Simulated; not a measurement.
## Formation energy and levels of the substitutional impurity Sb_O in BaZrO3 (I4/mcm)

Aim: at which Fermi levels does Sb_O in BaZrO3 (I4/mcm) change its charge? The model is a cell of 80 host atoms with 1 O taken out and 1 Sb put in.

Method: place-levels on PBEsol runs: charge-transition levels and formation energies with image-charge correction and potential alignment at the atomic sites.

## (1) The structure

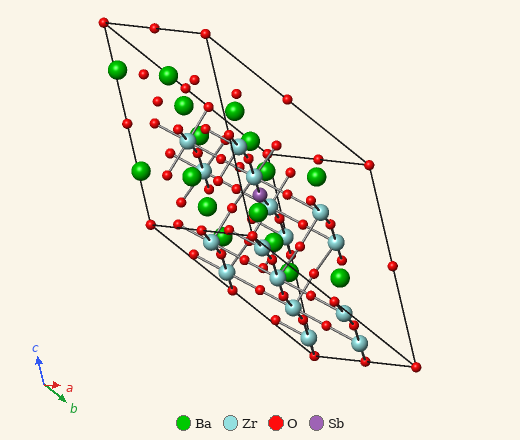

The starting structure, seen slightly off an axis (barium green, zirconium light teal, oxygen red, antimony purple). Bonds to atoms that aren't drawn are left out. Some periodic images of atoms are drawn too.

The cell holds 80 atoms: 16 Ba, 16 Zr, 47 O and 1 Sb. Its edges and angles: a = 11.823 Å, b = 11.823 Å, c = 11.823 Å, α = 120.2°, β = 120.2°, γ = 89.7°. It derives from BaZrO3 (space group I4/mcm). Nearest the centre at fractional (0.613, 0.363, 0.476): Sb47 at 0.00 Å, Zr73 at 2.09 Å, Zr54 at 2.09 Å, Ba42 at 2.82 Å, Ba1 at 2.82 Å, O50 at 2.96 Å, O9 at 2.96 Å, O59 at 2.96 Å.

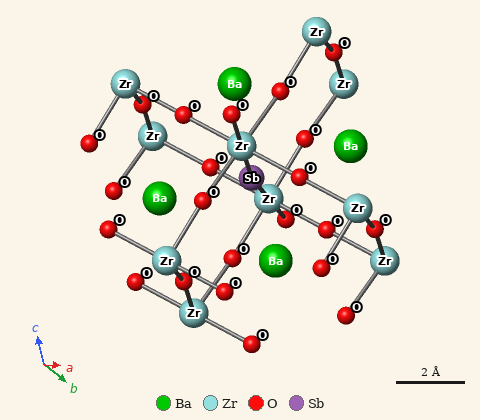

The atoms within 5 Å of the centre.

Known beforehand: the electronic dielectric constant, (4.93, 4.93, 4.98), and the static one, (57.05, 57.05, 52.85), computed on the host (DFPT, PBEsol).

The cell's shortest repeat is 11.8 Å.

## (2) Charge states

A transition level is the Fermi level at which two charge states cost the same, so each charge needs its own total energy, at its own relaxed structure.

Each atom starts 0.03 Å or so off its site in a random direction: a symmetric start keeps its symmetry, and would miss off-centre moves and Jahn–Teller distortions. Forces are taken at the zone centre alone. The cell holds 1 electron more than the neutral one, with a uniform background that keeps it neutral on the whole.

One state's input; the others differ in charge, spin, start and seed, and in occupations where the table says so.

qm1.relax/input.yaml

```yaml
crystal:
  lattice:
    - [-5.89717397, 5.89717397, 8.38024882]
    - [5.89717397, -5.89717397, 8.38024882]
    - [5.89717397, 5.89717397, -8.38024882]
  atoms:
    - { symbol: Ba, position: [0.375, 0.125, 0.25] }
    - { symbol: Ba, position: [0.125, 0.375, 0.25] }
[... 5 atom lines left out ...]
    - { symbol: O, position: [0.38697187, 0.13697187, 0.02394375] }
    - { symbol: O, position: [0.36302813, 0.38697187, 0.25] }
[... 5 atom lines left out ...]
    - { symbol: O, position: [0.375, 0.375, 0.5] }
[... 2 atom lines left out ...]
    - { symbol: O, position: [0.38697187, 0.13697187, 0.52394375] }
[... 19 atom lines left out ...]
    - { symbol: O, position: [0.38697187, 0.63697187, 0.52394375] }
[... 3 atom lines left out ...]
    - { symbol: Ba, position: [0.625, 0.375, 0.25] }
[... 4 atom lines left out ...]
    - { symbol: Sb, position: [0.61302813, 0.36302813, 0.47605625] }
[... 2 atom lines left out ...]
    - { symbol: O, position: [0.63697187, 0.11302813, 0.25] }
[... 1 atom line left out ...]
    - { symbol: Ba, position: [0.625, 0.375, 0.75] }
[... 1 atom line left out ...]
    - { symbol: Zr, position: [0.75, 0.25, 0.5] }
    - { symbol: O, position: [0.875, 0.375, 0.5] }
    - { symbol: O, position: [0.625, 0.125, 0.5] }
[... 1 atom line left out ...]
    - { symbol: O, position: [0.88697187, 0.13697187, 0.52394375] }
    - { symbol: O, position: [0.86302813, 0.38697187, 0.75] }
[... 11 atom lines left out ...]
    - { symbol: Ba, position: [0.875, 0.625, 0.75] }
[... 1 atom line left out ...]
    - { symbol: Zr, position: [0.5, 0.5, 0.5] }
[... 2 atom lines left out ...]
    - { symbol: O, position: [0.625, 0.625, 0.5] }
[... 1 atom line left out ...]
    - { symbol: O, position: [0.88697187, 0.63697187, 0.52394375] }
[... 1 atom line left out ...]
    - { symbol: O, position: [0.63697187, 0.61302813, 0.75] }
  host:
    repeats: [2, 2, 2]
    atoms:
      - { symbol: Ba, position: [0.75, 0.25, 0.5] }
      - { symbol: Ba, position: [0.25, 0.75, 0.5] }
      # ... 8 more atoms of the perfect host
total_charge: -1
basis:
  ecutwfc: 420
  xc_grid: 2
hamiltonian:
  xc: pbesol
kpoints:
  mp_grid: { grid: [1, 1, 1] }
scf:
  occupations: { method: fixed }
  max_iter: 100
output:
  forces: true
  charged_corrections:
    epsilon: [4.93, 4.93, 4.98]
    static_epsilon: [57.05, 57.05, 52.85]
    defect_position: [0.619684, 0.369684, 0.489367]
relax:
  f_tol: 0.02
  max_steps: 80
  random_displacement: { amplitude: 0.03, seed: 7381 }
checkpoint:
  write: "../qm1.relax.run"
  compress: false
  write_wavefunctions: true
  write_every: 100000
```

Command:

```console
$ dft run input.yaml --threads 4 --pin off --max-ram 6594MiB --backend cpu --events-out ev --progress --plain --runs-dir out
```

The run of this state that the levels use, under PBEsol:

qm1.point/input.yaml

```yaml
crystal:
  checkpoint: "../qm1.relax.run"
  host: checkpoint
total_charge: -1
basis:
  ecutwfc: 420
  xc_grid: 2
hamiltonian:
  xc: pbesol
kpoints:
  mp_grid: { grid: [1, 1, 1] }
scf:
  occupations: { method: fixed }
  max_iter: 100
output:
  forces: true
  eigenvalues: true
  charged_corrections:
    epsilon: [4.93, 4.93, 4.98]
    static_epsilon: [57.05, 57.05, 52.85]
    defect_position: [0.619684, 0.369684, 0.489367]
  eigenstates: { localisation: true }
  populations: true
  band_densities: [{ bands: [v1, v1] }, { bands: [c1, c1] }]
  write_density: true
  write_potential: true
  volumetric_format: npy
checkpoint:
  read: "../qm1.relax.run"
  write: "../qm1.point.run"
  compress: false
  write_wavefunctions: false
  write_every: 100000
```

Relaxations under PBEsol at the zone centre alone; times on 4 threads of Arm Neoverse V2, shared host:

| charge | moment (μB) | occupations | outcome | steps | largest displacement against the far atoms (Å) | time |
| --- | --- | --- | --- | --- | --- | --- |
| −1 | 0 | fixed | converged | 11 | 0.52 | 96 s |
| 0 | 1 | fixed | converged | 11 | 0.56 | 3.3 min |

Single points under PBEsol at the zone centre alone; times on 4 threads of Arm Neoverse V2, shared host:

| charge | moment (μB) | occupations | outcome | time |
| --- | --- | --- | --- | --- |
| −1 | 0 | fixed | converged | 9.6 s |
| 0 | 1 | fixed | converged | 28 s |

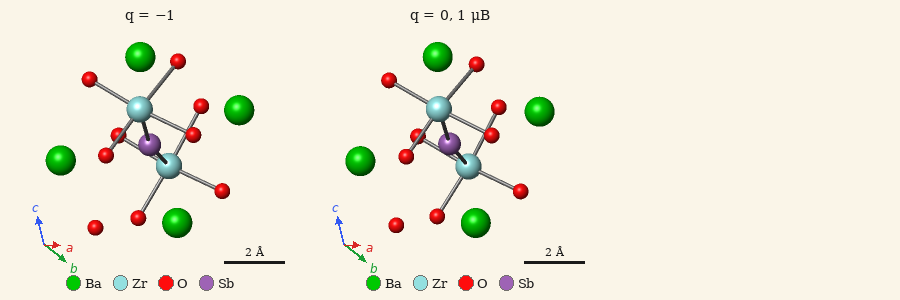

The structures near the centre after relaxation with PBEsol, by charge.

Distances (Å) from Sb47 to the nearest atoms after relaxation with PBEsol:

| charge | moment (μB) | 1. | 2. | 3. | 4. | 5. | 6. |
| --- | --- | --- | --- | --- | --- | --- | --- |
| −1 | 0 | Zr 2.55 | Zr 2.55 | Ba 3.04 | Ba 3.04 | O 3.20 | O 3.20 |
| 0 | 1 | Zr 2.59 | Zr 2.59 | O 3.07 | O 3.08 | Ba 3.08 | Ba 3.08 |

## (3) Levels against the band edges, PBEsol

A charged cell interacts with its images and the background, and its potential has another zero than the host's. place-levels removes the first by a point-charge model, screened by the static dielectric constant since the ions have relaxed around the charge, and the second by comparing potentials at atoms far from the defect.

The host is a run of the defect-free crystal in the same cutoffs, grids and k-points, so that basis and sampling errors cancel in part in the differences. The host is run in a cell of 10 atoms on a matching mesh. Its band edges are searched through the zone by a band path, so the gap is smaller than, or equal to, that on the mesh. Chemical potentials are energies per atom of O (O2 molecule) and Sb (A7 rhombohedral), run with the same functional and cutoff.

levels.point.yaml

```yaml
host:
  run: host.point.run
states: [qm1.point.run, q0_M1.point.run]
geometry_from:
  qm1.point.run: qm1.relax.run
  q0_M1.point.run: q0_M1.relax.run
  host.point.run: host.relax.run
chemical_potentials:
  O:
    energy: -558.282649
    dataset: "<sha256 of the dataset>"
  Sb:
    energy: -6408.086395
    dataset: "<sha256 of the dataset>"
```

Command:

```console
$ dft place-levels levels.point.yaml -- --threads 4 --pin off --max-ram 6594MiB
```

Numbers of over 12 decimals in the logs are rounded to 6 here.

What it wrote:

```text
(0/-1) 2.435 eV above the valence edge, 0.816 eV under the conduction edge
formation energy of charge 0: +10.751 eV with the Fermi level at the valence edge
formation energy of charge -1: +13.185 eV with the Fermi level at the valence edge
  edges by pbesol, gap 3.251 eV; the host is sampled to repeats of 11.79 Å
  the defect's cells are sampled to repeats of 11.79 Å, like sampling
  charge 0: +0.000 eV for its dipole among its images, +0.000 omitted
  charge -1: -192752.9658 eV with its correction of -0.162 eV, at epsilon [57.05, 57.05, 52.85], aligned at sites: +0.1979 eV, mean over 27 atomic sites at or beyond 5.90 Å from the host's site at [0.6099, 0.3599, 0.4698] by the defect at [0.6197, 0.3697, [...]
  of states[1] (q0_M1.point.run): its only k-point is the zone centre, where a defect's energies can be off by tenths of an eV or more: see "From the zone centre to a mesh" in the quickstart; [...]
  of states[0] (qm1.point.run): how wide its charge is, is not read beside other atoms or cores, and a band state would take no correction. [...]
```

Run time: 0.13 s. Hardware: 4 threads of Arm Neoverse V2, shared host.

Under PBEsol the gap is 3.25 eV, (0/−1) 2.43 eV.

Levels between the charges placed, in eV above the valence top:

|  | gap (eV) | (0/−1) |
| --- | --- | --- |
| PBEsol | 3.25 | 2.43 |

Corrections by state:

| charge | moment (μB) | image terms and alignment (eV) | band filling (eV) | ε used | over the lowest of its charge, as the program ranks them, band filling apart (eV) |
| --- | --- | --- | --- | --- | --- |
| 0 | 1.0 | 0.000 | - | - | 0.000 |
| −1 | 0.0 | -0.162 | - | principal values (52.85, 57.05, 57.05) | 0.000 |

From the program's caveats on the states, each cut to its opening words:

- charge 0 (1 μB), −1: its only k-point is the zone centre, where a defect's energies can be off by tenths of an eV or more
- charge 0 (1 μB): its alignment with the host at atomic sites is doubtful: the mean over the far sites moves by +0.0504 eV from their farther parts to their nearer, more than [...]
- charge 0 (1 μB): its displacements don't fall off away from the defect: farther atoms stand 0.085 Å off the host's places
- charge 0 (1 μB): flagged: stability check not made
- charge −1: how wide its charge is, is not read beside other atoms or cores, and a band state would take no correction
- charge −1: the far atoms show a dipole or second moment of the defect's charge, for which the correction takes or leaves out 2.307 eV: further moments aren't read, and [...]
- charge −1: its displacements don't fall off away from the defect: farther atoms stand 0.092 Å off the host's places

Chemical potentials of the elements' reference phases, run alike. Formation energy by charge state (elemental references; gap 3.25 eV):

| charge | at valence top (eV) | at conduction bottom (eV) | correction included (eV) |
| --- | --- | --- | --- |
| 0 | 10.75 | 10.75 | 0.00 |
| −1 | 13.19 | 9.93 | -0.16 |

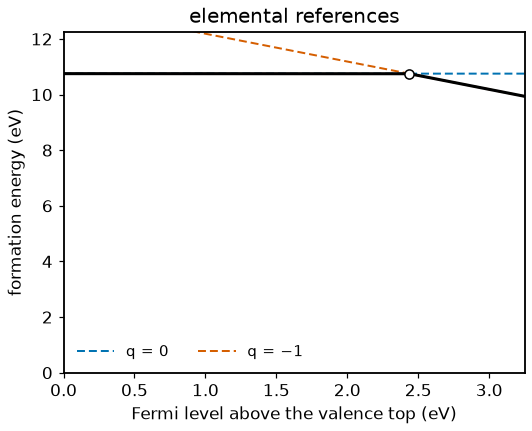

Formation energy against Fermi level; the thick line follows the lowest charge state and circles mark the transition levels.

The charge transition levels (eV, zero at the valence-band top of the host):

|  | conduction bottom | valence top |
| --- | --- | --- |
| Sb_O | 3.25 | 0.00 |

|  | level | energy (eV) |
| --- | --- | --- |
| Sb_O | (0/−1) | 2.43 |

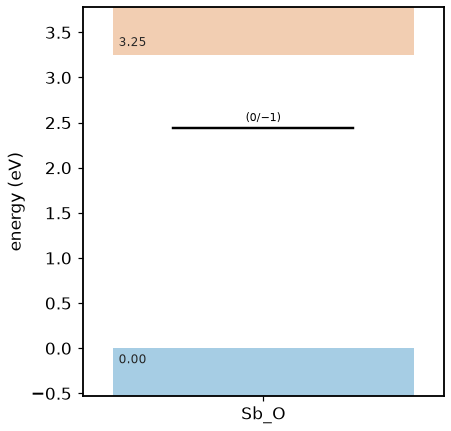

Charge transition levels. Shaded: valence and conduction bands.

## (4) Levels against the band edges, r2SCAN

r2SCAN on the same structure is run to see how far the result rests on the functional, though not on the errors that semilocal functionals share.

qm1.r2scan/input.yaml

```yaml
crystal:
  checkpoint: "../qm1.relax.run"
  host: checkpoint
total_charge: -1
basis:
  ecutwfc: 500
  xc_grid: 2
hamiltonian:
  xc: r2scan
kpoints:
  mp_grid: { grid: [1, 1, 1] }
scf:
  occupations: { method: fermi_dirac, width: 0.01 }
  max_iter: 100
output:
  forces: true
  eigenvalues: true
  charged_corrections:
    epsilon: [4.93, 4.93, 4.98]
    static_epsilon: [57.05, 57.05, 52.85]
    defect_position: [0.619684, 0.369684, 0.489367]
checkpoint:
  write: "../qm1.r2scan.run"
  compress: false
  write_wavefunctions: false
  write_every: 100000
```

It took 29 s on 4 threads; peak memory 2.5 GiB; 1.8 min of CPU time.

levels.r2scan.yaml

```yaml
host:
  run: host.r2scan.run
states: [qm1.r2scan.run, q0_M1.r2scan.run]
geometry_from:
  qm1.r2scan.run: qm1.relax.run
  q0_M1.r2scan.run: q0_M1.relax.run
  host.r2scan.run: host.relax.run
chemical_potentials:
  O:
    energy: -565.983079
    dataset: "<sha256 of the dataset>"
  Sb:
    energy: -6499.126776
    dataset: "<sha256 of the dataset>"
```

Command:

```console
$ dft place-levels levels.r2scan.yaml -- --threads 4 --pin off --max-ram 6594MiB
```

What it wrote:

```text
(0/-1) 2.804 eV above the valence edge, 1.043 eV under the conduction edge
formation energy of charge 0: +11.976 eV with the Fermi level at the valence edge
formation energy of charge -1: +14.780 eV with the Fermi level at the valence edge
  edges by r2scan, gap 3.848 eV; the host is sampled to repeats of 11.79 Å
[... the lines on each state left out ...]
```

Wall time 0.13 s (4 threads).

Under r2SCAN the gap is 3.85 eV, (0/−1) 2.80 eV; the stage before (PBEsol) gave a gap of 3.25 eV and levels within 0.37 eV of these.

## (5) What a wrong or other choice does

In this try the input is made faulty on purpose, to show what that does.

Another version of the file is tried.

levels.try0.yaml is levels.point.yaml with these lines changed:

```diff
-  run: host.point.run
+  run: qm1.point.run
```

Command:

```console
$ dft place-levels levels.try0.yaml -- --threads 4 --pin off --max-ram 6594MiB
```

What it wrote:

```text
Error: geometry_from (host.point.run): no state or end of a change is of that run, nor, for geometry_from, the host
```

Wall time 0.01 s (4 threads of Arm Neoverse V2, shared host).

The change: a defect cell named as host.

The command refused this file.

## (6) Cost and result

Levels between neighbouring charges, in eV above each run's own valence top:

|  | gap (eV) | (0/−1) | CPU time a state at this stage (restarts are quicker than cold starts) |
| --- | --- | --- | --- |
| PBEsol, zone centre alone | 3.25 | 2.43 | 71 s |
| r2SCAN on PBEsol structures, zone centre alone | 3.85 | 2.80 | 3.8 min |

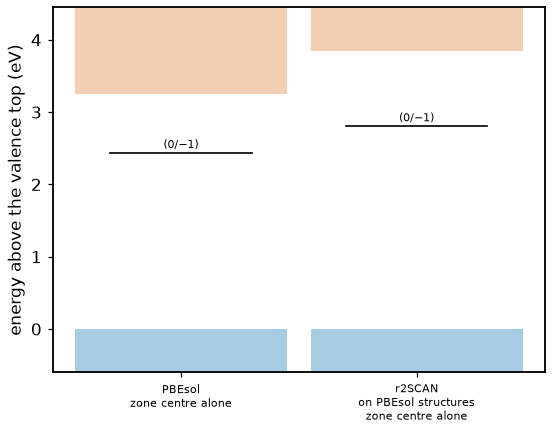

Levels between stable charges at each rung, each against its own band edges (shaded).

## (7) Results

```yaml
gap_of_the_host: 3.25 eV (PBEsol)
level_0_minus_1: 2.43 eV above the valence top
lowest_of_the_charges_placed_just_above_the_valence_top_0p02_ev: 0
lowest_of_the_charges_placed_just_below_the_conduction_bottom_0p02_ev: −1
lowest_formation_energy_at_mid_gap_of_the_charges_run_elemental_references: 10.75 eV
```

What this shows: Of the charges placed (−1 and 0), the lowest changes at 2.43 eV (0/−1) above the valence top, in a gap of 3.25 eV. Charges above 0 and below −1 were not placed, so these runs say nothing of levels that involve them. States placed: 0 at 1 μB; −1 at 0 μB. Other spin states or structures, where not listed, weren't placed. Sb is taken at its element; compounds, which aren't counted here, bound the chemical potentials and would shift these formation energies. At these k-points the host's energy lies 0.024 eV an atom over its dense-mesh value, so formation energies, which change the electron count of bands, can be off by tenths of an eV. Charge −1 ran without spin polarisation alone, with filled and empty levels under 1 eV apart; a triplet, if lower, would move its levels. The program doubts the alignment of potentials for at least one state, a sign that the cell is small. Limits: sampling at the zone centre alone can move energies of charged and open-shell states by tenths of an eV or more in cells of this size; the static dielectric constant is over ten times the electronic one, which points to a soft mode and may be far too large; PBEsol makes the gap too small and tends to spread out bound carriers; where a gas molecule sets a chemical potential or the host's formation energy, its binding is uncorrected; spin–orbit coupling, which can matter with heavy atoms, is left out.

[Logs are printed without paths, hosts, clocks, repeated set-up lines and the standing remarks that a program may print on its own settings, such as how far it seeks lower states.]

[Hosts, paths, dates, database ids (printed as entryN), source tags and the programs' standing remarks are cut or masked in the printed files.]

[Where a table of states has a column of steps, it counts the stored structures, which are thinned; the runs took as many ionic steps or more.]

[A defect's name tells the site on which it was built; relaxed atoms can leave that site.]

[For some hosts the program warned that the k-mesh of the response run may be too coarse for force constants and the static dielectric constant; such warnings are not shown here.]
